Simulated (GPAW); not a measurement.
# Near-edge structure at the As K edge of As on a P site in NbPS, part 3 of 3

Aim: near-edge spectra at the defect, next to it and farther off in As on a P site in NbPS.

GPAW 26.7.0; X-ray absorption from dipole matrix elements to empty bands, plane-wave PAW LDA.

So far. Step 5 (Spectrum with XCH, As atom 17): Main maxima below 25 eV (height): 3.0 eV (1.74), 7.8 eV (1.02) and 19.6 eV (0.90). A K edge sees empty p states on the absorber. Step 5 (Spectrum with XCH, As atom 17): The energy difference (zero at 11881 eV) isn't read as a photon energy: for so heavy an absorber the terms left out (the hole's spin, the functional's error) amount to tens of eV or more.

### 7. Spectrum with XCH, P atom 23

The holes are 6.6 Å apart. The excited electron is kept in the cell, where it fills the lowest empty states and screens the hole. After the field has converged, empty bands are computed with the density fixed and the dipole matrix elements are summed.

The absorber has 1 As at 2.31 Å, 1 P at 2.39 Å and 4 Nb at 2.55 Å (6-fold; 2.3 Å from the defect atom).

Input file xas.py:

```python
import numpy as np
from ase import Atoms
from ase.parallel import parprint, paropen
from gpaw import GPAW, PW, FermiDirac, Mixer, MixerDif, setup_paths
from gpaw.test import gen
setup_paths.insert(0, '.')
gen('P', name='fch1s', xcname='LDA', corehole=(1, 0, 1), write_xml=True)
from gpaw.mpi import world
world.barrier()

atoms = Atoms('Nb8S8AsP7',
    cell=[[1.719, 2.3625, 5.94],
     [-6.876, 0, 0],
     [-1.719, -7.0875, 5.94]],
    scaled_positions=[[0.4389365, 0.1550697, 0.8121103],
     [0.9349097, 0.4096436, 0.3167719],
     [0.4390824, 0.6586235, 0.8114366],
     [0.935535, 0.8997031, 0.3165202],
     [0.5592277, 0.8376263, 0.1882476],
     [0.064349, 0.0928548, 0.6856598],
     [0.5579044, 0.3471756, 0.1890517],
     [0.0641046, 0.596249, 0.6862044],
     [0.3194678, 0.0515825, 0.1078028],
     [0.8187376, 0.3028114, 0.6080747],
     [0.3153435, 0.5528392, 0.1063914],
     [0.8182269, 0.8019409, 0.6071257],
     [0.1780631, 0.1969027, 0.3936996],
     [0.6802012, 0.4478313, 0.8940921],
     [0.1824085, 0.696816, 0.3948979],
     [0.6816566, 0.9463516, 0.8937638],
     [0.8851779, 0.1923173, 0.1157401],
     [0.3823567, 0.4407547, 0.6185496],
     [0.8795207, 0.689504, 0.1212217],
     [0.3814398, 0.9406514, 0.6195491],
     [0.1190395, 0.8099779, 0.8802547],
     [0.6177663, 0.0592316, 0.3812401],
     [0.1286506, 0.3143953, 0.8705649],
     [0.6180469, 0.5592172, 0.3808866]],
    pbc=True)
atoms.calc = calc = GPAW(legacy_gpaw=True, mode=PW(400), xc='LDA', setups={22: 'fch1s'},
    kpts={'size': (3, 2, 2), 'gamma': True}, occupations=FermiDirac(0.1),
    charge=-1, mixer=Mixer(0.1, 5, 50), maxiter=150,
    convergence={'density': 0.0001}, txt='scf.txt')
energy = atoms.get_potential_energy() + calc.get_reference_energy()
ef = calc.get_fermi_level()
out = dict(energy=energy, fermi=ef, forces=atoms.get_forces().tolist())
parprint(f'all-electron energy {energy:.4f} eV, Fermi level {ef:.4f} eV')
ev = np.array([[calc.get_eigenvalues(k, s) for k in range(len(calc.get_ibz_k_points()))] for s in range(calc.get_number_of_spins())])
out['homo'], out['lumo'], out['counts'] = ev[ev < ef].max(), ev[ev > ef].min(), sorted(set((ev < ef).sum((0, 2)).tolist()))
out['filled'] = (ev[:, 0] < ef).sum(1).tolist()

from ase.units import Ha
from gpaw.xas import dipole_matrix_elements
nb = int(calc.get_number_of_electrons() / 2) + 221
top, nb = nb, nb + 8 + nb // 12
nscf = calc.fixed_density(kpts={'size': (3, 3, 2), 'gamma': True}, nbands=nb,
    convergence={'bands': top, 'eigenstates': 1e-5}, maxiter=60, txt='nscf.txt')
cell = atoms.cell.array
ops = [cell.T @ U.T @ np.linalg.inv(cell.T) for U in nscf.wfs.kd.symmetry.op_scc]
E = np.arange(-6, 28, 0.1)
fwhm = np.interp(E, [4, 25], [0.9, 3.5])
Y, X, zero, highest = 0, 0, 1e9, 1e9
for spin in range(nscf.get_number_of_spins()):
    wfs = nscf.wfs
    A = dipole_matrix_elements(wfs.setups[22])
    eps = np.zeros((wfs.kd.nibzkpts, nb))
    d = np.zeros((3, A.shape[1], wfs.kd.nibzkpts, nb), complex)
    for kpt in wfs.kpt_u:
        if kpt.s == spin and 22 in kpt.P_ani:
            eps[kpt.k] = kpt.eps_n * Ha
            d[:, :, kpt.k] = (kpt.weight * wfs.nspins / 2) ** 0.5 * np.inner(A, kpt.P_ani[22])
    world.sum(eps)
    world.sum(d)
    T = np.einsum('amkn,bmkn->abkn', d, d.conj()).real
    T = sum(np.einsum('ai,ijkn,bj->abkn', R, T, R) for R in ops) / len(ops)
    empty = eps > ef
    zero, highest = min(zero, eps[empty].min()), min(highest, eps[:, top - 1].min())
    lines = [(eps, T, empty)] if spin == 0 else lines + [(eps, T, empty)]
for eps, T, empty in lines:
    f = np.einsum('aakn->akn', T).reshape(3, -1)
    x = eps.ravel() - zero
    w = np.interp(x, E, fwhm) / 2.35482
    g = np.exp(-0.5 * ((E[:, None] - x) / w) ** 2) / (w * (2 * np.pi) ** 0.5)
    Y = Y + (f * empty.ravel()) @ g.T
    X = X + (f * ~empty.ravel()) @ g.T
out.update(E=E.round(2).tolist(), xas=Y.tolist(), xes=X.tolist(), zero=zero, valid=highest - zero, nk=len(eps), nb=nb)
for i in range(0, len(E), 10):
    parprint(f'{E[i]:7.2f}', *(f'{v:10.3e}' for v in Y[:, i]))
import json
with paropen('out.json', 'w') as f:
    json.dump(out, f)
```

Command:

```sh
> OMP_NUM_THREADS=1 mpirun -n 4 gpaw python xas.py
```

Numbers of over 12 decimals in the logs are rounded to 6 here.

The program printed:

```text
Input parameters:
  charge: -1
  convergence: {density: 0.0001}
  kpts: {gamma: True,
         size: (3, 2, 2)}
  maxiter: 150
  mixer: {backend: pulay,
          beta: 0.1,
          method: separate,
          nmaxold: 5,
          weight: 50}
  mode: {ecut: 400.0,
         name: pw}
  occupations: {fixmagmom: False,
                name: fermi-dirac,
                width: 0.1}
  setups: {22: fch1s}

Initialize ...

[...]
*p    :     0.374316
*d    :     0.000000
--------------------------------

Diagonalizing with gridspacing h=0.050

state   all-electron     PAW
-------------------------------
3s:      -0.984498    -0.984928
3p:      -0.625684    -0.626173
*d:                   -0.152187
*f:                   -0.017358
-------------------------------
all-electron energy -1041340.7731 eV, Fermi level 10.3579 eV
[...]
26.00  3.346e-06  2.765e-06  2.881e-06
  27.00  3.516e-06  2.803e-06  3.001e-06
[key lines of the parts left out:]
Converged after 20 iterations.
Dipole moment: (2.162182, 1.577496, 0.485073) |e|*Ang
Free energy:   -209.546870
Fermi level: 10.35792
```

Wall time 6.4 min (4 MPI ranks of Arm Neoverse V1, shared host); peak memory 0.59 GiB; 25 min of CPU time.

The P K spectrum, P atom 23, excited-electron core hole (neutral cell) (energy from the lowest empty level; intensity scaled to a mean of 1 over the first 20 eV):

```
E (eV)  isotropic  ε ∥ x  ε ∥ y  ε ∥ z
  -2.0       0.00   0.00   0.00   0.00
  -0.5       0.10   0.05   0.18   0.07
   1.0       0.91   0.60   1.20   0.93
   2.5       1.85   2.07   1.72   1.75
   4.0       1.84   1.72   2.47   1.33
   5.5       0.73   0.66   1.21   0.31
   7.0       1.07   0.66   1.96   0.59
   8.5       0.95   0.80   1.06   0.98
  10.0       0.99   1.23   0.50   1.25
  11.5       0.87   1.08   0.49   1.05
  13.0       0.73   0.89   0.39   0.91
  14.5       0.69   0.79   0.53   0.74
  16.0       0.73   0.80   0.70   0.70
  17.5       0.78   0.65   0.95   0.73
  19.0       0.89   0.72   1.09   0.85
  20.5       0.83   0.74   0.92   0.84
  22.0       0.74   0.74   0.71   0.77
  23.5       0.72   0.76   0.67   0.74
  25.0       0.74   0.80   0.69   0.72
```

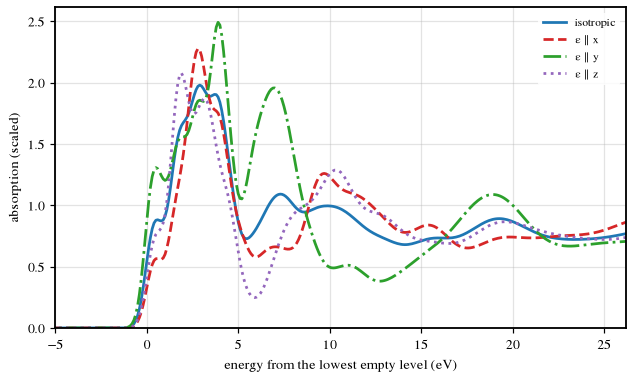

The P K edge, P atom 23, excited-electron core hole (neutral cell): main maxima at 2.9, 7.3 and 9.9 eV.

Main maxima below 24 eV (height): 2.9 eV (1.98), 7.3 eV (1.09), 9.9 eV (1.00) and 19.3 eV (0.89). 

The total-energy difference is 2147.21 eV. One term is added: -15.84 eV, since the hole is spin-paired here and a spin-polarised one costs that much less in the free atom (computed apart). The photon energy is then 2131.37 eV. The functional leaves an error in such absolute values: in the free atom LDA prices this hole 8.5 eV below PBE (computed apart), and PBE is itself good to a few eV.

### 8. Spectrum with XCH, P atom 18

The holes are 6.6 Å apart. The excited electron is kept in the cell, where it fills the lowest empty states and screens the hole. After the field has converged, empty bands are computed with the density fixed and the dipole matrix elements are summed.

The absorber has 1 P at 2.24 Å, 1 P at 2.39 Å and 4 Nb at 2.59 Å (6-fold; 4.7 Å from the defect atom).

xas.py: that of step 7 with these lines changed.

```diff
@@ -39,3 +39,3 @@
     pbc=True)
-atoms.calc = calc = GPAW(legacy_gpaw=True, mode=PW(400), xc='LDA', setups={22: 'fch1s'},
+atoms.calc = calc = GPAW(legacy_gpaw=True, mode=PW(400), xc='LDA', setups={17: 'fch1s'},
     kpts={'size': (3, 2, 2), 'gamma': True}, occupations=FermiDirac(0.1),
@@ -64,3 +64,3 @@
     wfs = nscf.wfs
-    A = dipole_matrix_elements(wfs.setups[22])
+    A = dipole_matrix_elements(wfs.setups[17])
     eps = np.zeros((wfs.kd.nibzkpts, nb))
@@ -68,5 +68,5 @@
     for kpt in wfs.kpt_u:
-        if kpt.s == spin and 22 in kpt.P_ani:
+        if kpt.s == spin and 17 in kpt.P_ani:
             eps[kpt.k] = kpt.eps_n * Ha
-            d[:, :, kpt.k] = (kpt.weight * wfs.nspins / 2) ** 0.5 * np.inner(A, kpt.P_ani[22])
+            d[:, :, kpt.k] = (kpt.weight * wfs.nspins / 2) ** 0.5 * np.inner(A, kpt.P_ani[17])
     world.sum(eps)
```

The program printed:

```text
Input parameters:
  charge: -1
  convergence: {density: 0.0001}
  kpts: {gamma: True,
         size: (3, 2, 2)}
  maxiter: 150
  mixer: {backend: pulay,
          beta: 0.1,
          method: separate,
          nmaxold: 5,
          weight: 50}
  mode: {ecut: 400.0,
         name: pw}
  occupations: {fixmagmom: False,
                name: fermi-dirac,
                width: 0.1}
  setups: {17: fch1s}

Initialize ...

[...]
*p    :     0.374316
*d    :     0.000000
--------------------------------

Diagonalizing with gridspacing h=0.050

state   all-electron     PAW
-------------------------------
3s:      -0.984498    -0.984928
3p:      -0.625684    -0.626173
*d:                   -0.152187
*f:                   -0.017358
-------------------------------
all-electron energy -1041340.7046 eV, Fermi level 10.3570 eV
[...]
26.00  3.405e-06  2.401e-06  3.063e-06
  27.00  3.677e-06  2.463e-06  3.177e-06
[key lines of the parts left out:]
Converged after 21 iterations.
Dipole moment: (2.085842, 1.436121, 0.633879) |e|*Ang
Free energy:   -209.478591
Fermi level: 10.35702
```

Elapsed: 6.7 min, on 4 MPI ranks; peak memory 0.59 GiB; 27 min of CPU time.

The P K spectrum, P atom 18, excited-electron core hole (neutral cell) (energy from the lowest empty level; intensity scaled to a mean of 1 over the first 20 eV):

```
E (eV)  isotropic  ε ∥ x  ε ∥ y  ε ∥ z
  -2.0       0.00   0.00   0.00   0.00
  -0.5       0.09   0.06   0.13   0.08
   1.0       0.94   0.72   0.99   1.12
   2.5       2.00   2.13   2.22   1.67
   4.0       1.65   1.63   2.01   1.30
   5.5       0.71   0.59   1.27   0.28
   7.0       1.06   0.64   1.99   0.55
   8.5       0.96   0.86   1.04   0.98
  10.0       0.97   1.23   0.45   1.22
  11.5       0.83   0.97   0.45   1.07
  13.0       0.70   0.83   0.42   0.84
  14.5       0.68   0.74   0.63   0.68
  16.0       0.79   0.78   0.91   0.67
  17.5       0.83   0.65   1.15   0.68
  19.0       0.89   0.72   1.15   0.82
  20.5       0.84   0.76   0.91   0.84
  22.0       0.75   0.76   0.73   0.77
  23.5       0.71   0.72   0.66   0.73
  25.0       0.71   0.76   0.61   0.74
```

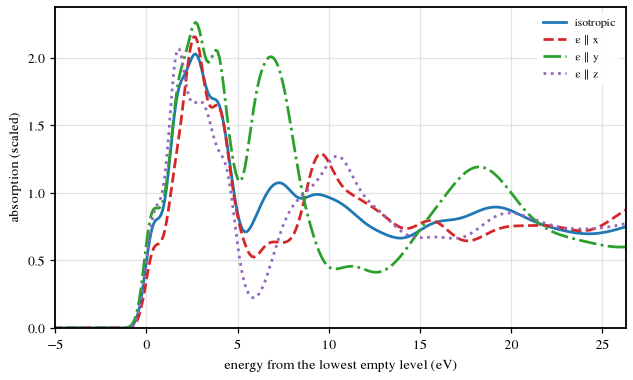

The P K edge, P atom 18, excited-electron core hole (neutral cell): main maxima at 2.7, 7.3 and 19.1 eV.

Main maxima below 24 eV (height): 2.7 eV (2.03), 7.3 eV (1.08) and 19.1 eV (0.90). 

The total-energy difference is 2147.28 eV. With the free-atom term of -15.84 eV for this edge, the photon energy is 2131.44 eV.

### 9. Site by site

```
atom                                                                           surroundings  onset shift (eV)  energy of the highest intensity below 24 eV
  23  1 As at 2.31 Å, 1 P at 2.39 Å and 4 Nb at 2.55 Å (6-fold; 2.3 Å from the defect atom)             +0.00                                          2.9
  18   1 P at 2.24 Å, 1 P at 2.39 Å and 4 Nb at 2.59 Å (6-fold; 4.7 Å from the defect atom)             +0.07                                          2.7
```

On one energy scale, from the first site's zero:

```
E (eV)  atom 23  atom 18
  -2.0     0.00     0.00
  -1.0     0.00     0.00
   0.0     0.54     0.42
   1.0     0.91     0.90
   2.0     1.67     1.83
   3.0     1.97     1.97
   4.0     1.84     1.67
   5.0     0.87     0.90
   6.0     0.81     0.81
   7.0     1.07     1.05
   8.0     1.01     1.01
   9.0     0.96     0.98
  10.0     0.99     0.97
  11.0     0.93     0.90
  12.0     0.81     0.78
  13.0     0.73     0.70
  14.0     0.68     0.67
  15.0     0.71     0.72
  16.0     0.73     0.79
  17.0     0.74     0.81
  18.0     0.82     0.85
  19.0     0.89     0.89
  20.0     0.87     0.87
  21.0     0.80     0.81
  22.0     0.74     0.76
  23.0     0.72     0.72
  24.0     0.72     0.70
  25.0     0.74     0.70
  26.0     0.76     0.74
```

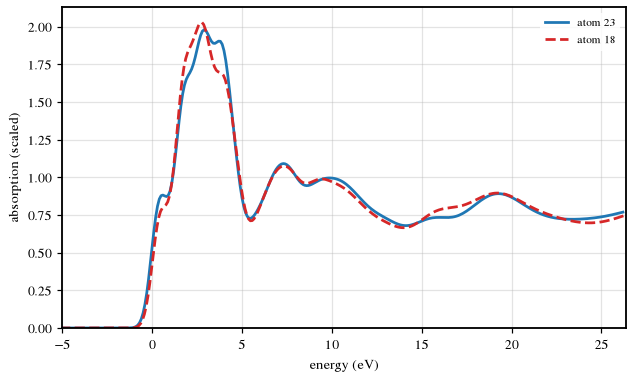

The sites' spectra.

### 10. Summary of results

| Quantity | Value |
| --- | --- |
| absorber and edge | As K, atom 17 of the ground-state input (counted from 1) |
| surroundings | 1 P at 2.31 Å, 1 P at 2.51 Å and 4 Nb at 2.64 Å (6-fold; the defect atom itself) |
| highest intensity below 24 eV | 3.0 eV above the zero, height 1.74 |

In words: The As K edge of atom 17, with 1 P at 2.31 Å, 1 P at 2.51 Å and 4 Nb at 2.64 Å (6-fold; the defect atom itself), has its highest intensity of the first 24 eV at 3.0 eV above the zero, 1.7 times the mean level of the first 20 eV (Gaussian full width 2.14 eV up to 4 eV, rising linearly to 3.5 eV at 25 eV). The P K spectra of the 2 sites differ in shape by up to 6 % r.m.s. after the best shift, and their zeros spread over 0.07 eV. At the As K edge of atom 17 polarisation matters most near 6.8 eV, where the curves differ by 1.2 on this scale. The script folds with a Gaussian, whereas the core hole's own line is a Lorentzian, so the onset is too steep and the first peak too high. The cell shows no gap over 0.35 eV; the host's own band filling, the defect's levels or the functional may be the cause. In so small a cell the defects form an ordered array, and no site is far from one. The mesh is coarse (0.36 Å⁻¹ between points), so small maxima may be mesh ripples.

[Banner, clock and machine lines of the logs are left out without a mark of their own.]

[Logs are printed without paths, hosts, clocks, repeated set-up lines and the standing remarks that a program may print on its own settings, such as how far it seeks lower states.]

[Hosts, paths, dates, database ids (printed as entryN), source tags and the programs' standing remarks are cut or masked in the printed files.]

[Lists of maxima count a maximum above −3 eV only where it reaches 4 % of the highest in the window and stands out from its surroundings by 2 % of it (1.5 % where it reaches 55 %); shoulders and weaker maxima are passed over, and of the rest the first, up to two pre-edge ones and the few strongest are named.]
